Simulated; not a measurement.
## Electronic structure of CeSb in real space

Input file:

```
crystal:
  lattice:
    - [0.0, 3.1562582127, 3.1562582127]
    - [3.1562582127, 0.0, 3.1562582127]
    - [3.1562582127, 3.1562582127, 0.0]
  atoms:
    - { symbol: Ce, position: [0.0, 0.0, 0.0], spin: 1.0 }
    - { symbol: Sb, position: [0.5, 0.5, 0.5] }
hamiltonian:
  xc: pbe
  pseudopotentials: { kind: paw }
magnetization:
  spin_polarized: true
kpoints:
  mp_grid: { grid: [7, 7, 7] }
scf:
  occupations: { method: fermi_dirac, width: 0.05 }
output:
  forces: true
  stress: true
  eigenvalues: true
  write_density: true
  write_potential: true
  elf: true
  volumetric_format: npy
```

Launched as:

```sh
dft run input.yaml --threads 2 --pin off --max-ram 5120MiB --backend cpu --events-out ev --progress --plain --runs-dir out
```

Below, planes, directions and counts refer to the conventional cell (a = 6.31 Å, b = 6.31 Å, c = 6.31 Å, α = 90.00°, β = 90.00°, γ = 90.00°).

Space group Fm-3m; the SCF solution may not be the lowest one; no Hubbard U on the f states and no spin–orbit coupling; spin-polarised.

Computed with an electronic-structure code Kohn-Sham DFT of a periodic cell, PBE, built-in PAW.

The density is the valence pseudo-density of a PAW calculation; it isn't the true density close to the nuclei.

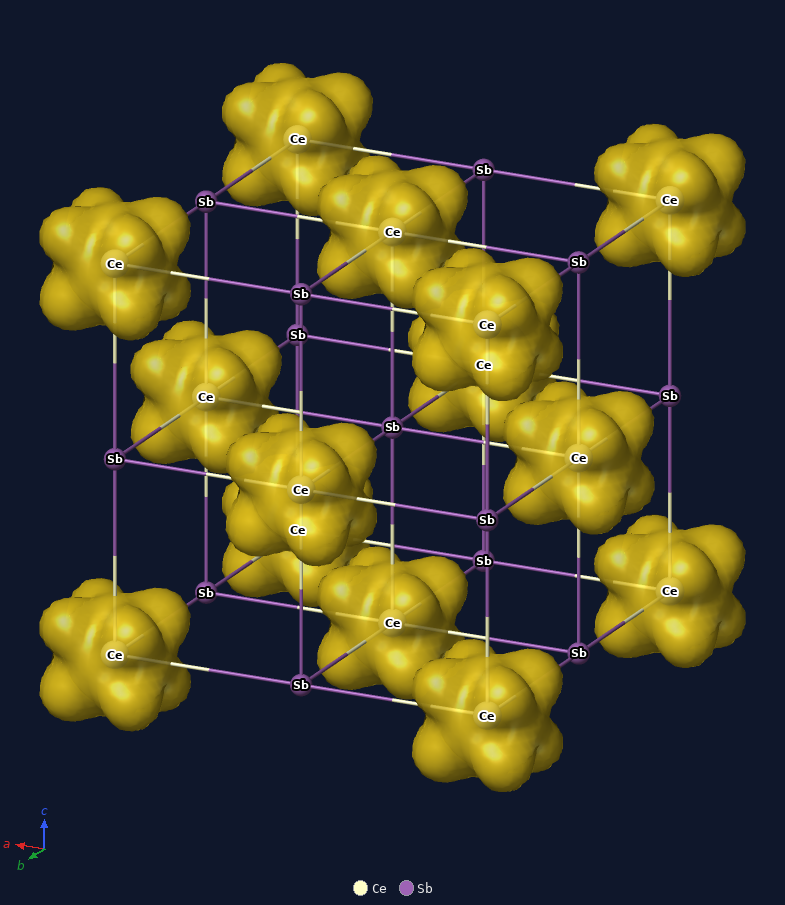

Figure 1. Isosurfaces of the spin density (up minus down) at +0.015 (yellow) and −0.015 e/Å³ (cyan), seen at an oblique angle. Sticks mark near contacts.

**Describe the spin distribution.**

The spin density sits on Ce: +0.8 μB (×4) in one cell of 8 atoms: parallel moments, as they must be, since the calculation's own cell holds one magnetic site. The cell of the calculation (2 atoms) carries 0.8 μB of net spin moment. Only one sign reaches the isovalue.

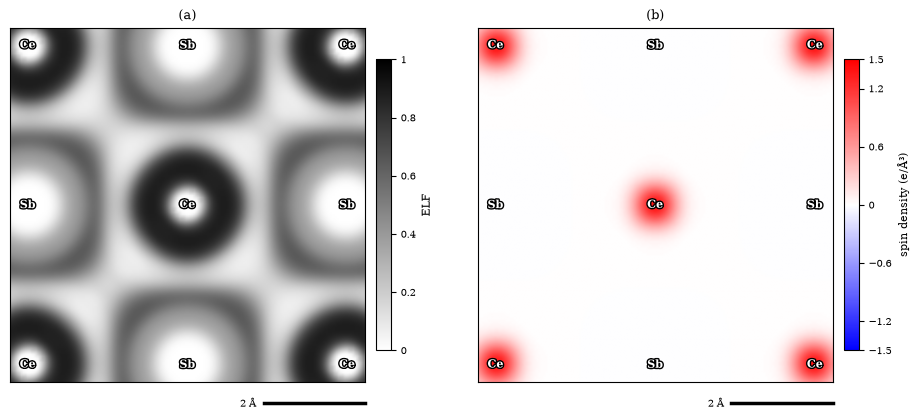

Figure 2. (a) ELF; (b) spin density (up minus down) on the (001) plane of the conventional cell.

**Read the bonding off the picture.**

The section cuts through Ce and Sb sites. Ce–Sb (3.16 Å): the ELF peaks at about 0.55 in the valence shell of Sb, 1.3 Å from its nucleus, and drops to about 0.25 between the two atoms (no localised pair shows between them). The features right at Ce lie inside the PAW spheres, where the map follows smoothed inner orbitals and isn't to be read closely.

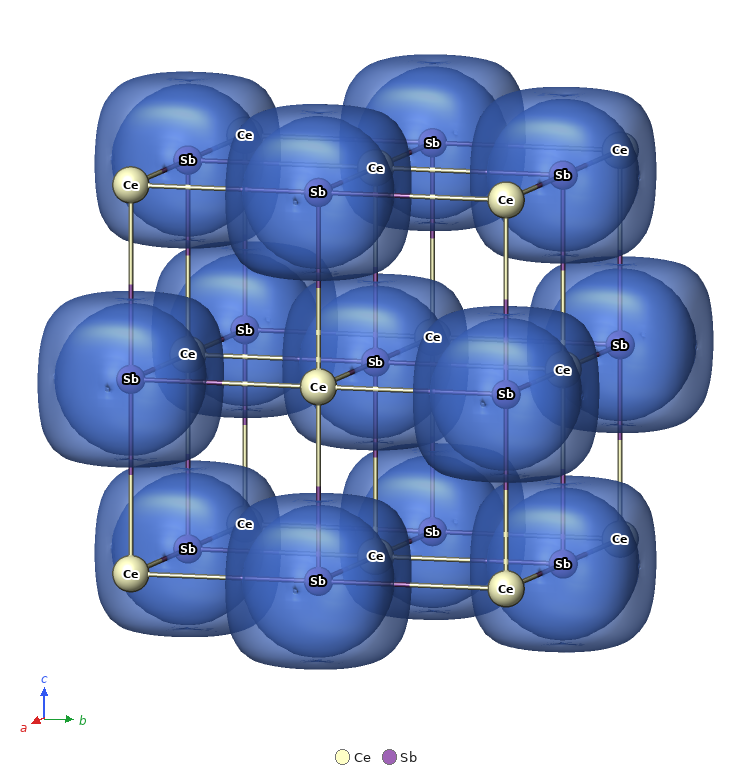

Figure 3. Isosurface of the ELF at 0.55 (blue), seen slightly off an axis. Only the valence region is drawn (cores and ρ < 0.01 e/Å³ removed). Sticks mark near contacts.

**Identify the bonds, lone pairs and shells in this picture.**

The ELF exceeds this value in four regions wrapped around Sb (the valence shell of each), counted in one cell of 8 atoms. Regions shared between cells count once.
